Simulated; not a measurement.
System: ZrIn3.

Space group I4/mmm. The cell comes from a database of computed structures, not from a measurement.

The calculation's input:

```
crystal:
  lattice:
    - [4.2630313048, 0.0, 0.0]
    - [0.0, 4.2630313048, 0.0]
    - [-2.1315156524, -2.1315156524, 4.9351089077]
  atoms:
    - { symbol: Zr, position: [0.0, 0.0, 0.0] }
    - { symbol: In, position: [0.75, 0.25, 0.5] }
    - { symbol: In, position: [0.25, 0.75, 0.5] }
    - { symbol: In, position: [0.5, 0.5, 0.0] }
basis:
  ecutwfc: 420
  fft_grid_basis: typed
kpoints:
  mp_grid: { grid: [10, 10, 10] }
hamiltonian:
  xc: pbe
  pseudopotentials: { kind: paw }
scf:
  occupations: { method: gaussian, width: 0.05 }
output:
  forces: true
  stress: true
  eigenvalues: true
  bader: true
  write_density: true
  volumetric_format: npy
  elf: true
```

Launched as:

```sh
dft run input.yaml --threads 1 --pin off --max-ram 2560MiB --backend cpu --events-out ev --progress --plain --runs-dir out
```

The picture shows the conventional cell (a = 4.26 Å, b = 4.26 Å, c = 9.87 Å, α = 90.00°, β = 90.00°, γ = 90.00°).

Theory: DFT PBE, scalar-relativistic, plane waves, PAW.

> How does the converged density differ from a superposition of free atoms?

In–Zr (3.01 Å): Δρ is +0.03 e/Å³ at the midpoint. In–In (3.01 Å): Δρ is +0.02 e/Å³ at the midpoint. Over the whole cell, outside the masked cores, the largest gain, 0.03 e/Å³, lies 1.4 Å from an indium nucleus and 1.6 Å from a zirconium one, and the largest loss lies at the edge of the masked core of In. The rearranged charge, half the integral of |Δρ|, is about 0.19 e an atom. Bader charges: Zr +1.02 and In −0.42 to −0.30 e. Among metals such charges hang on how the charge between the atoms is shared out.

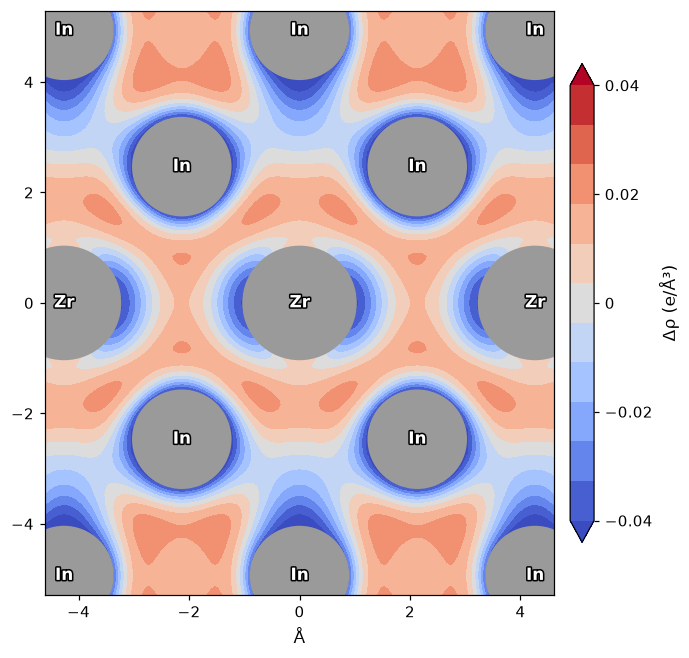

Computed deformation density: a map on the (100) plane of the conventional cell, with grey discs over the atomic cores.

Cores are masked to 1.0 Å (Zr) and 0.9 Å (In).

In a PAW calculation such maps are meaningful between the atoms, not at the nuclei.

Cost: the run behind this (4 atoms in its input) took 42 s of wall time on one thread of Arm Neoverse V1, with a peak memory of 0.48 GiB. The host was shared with other jobs. The program was a development build.
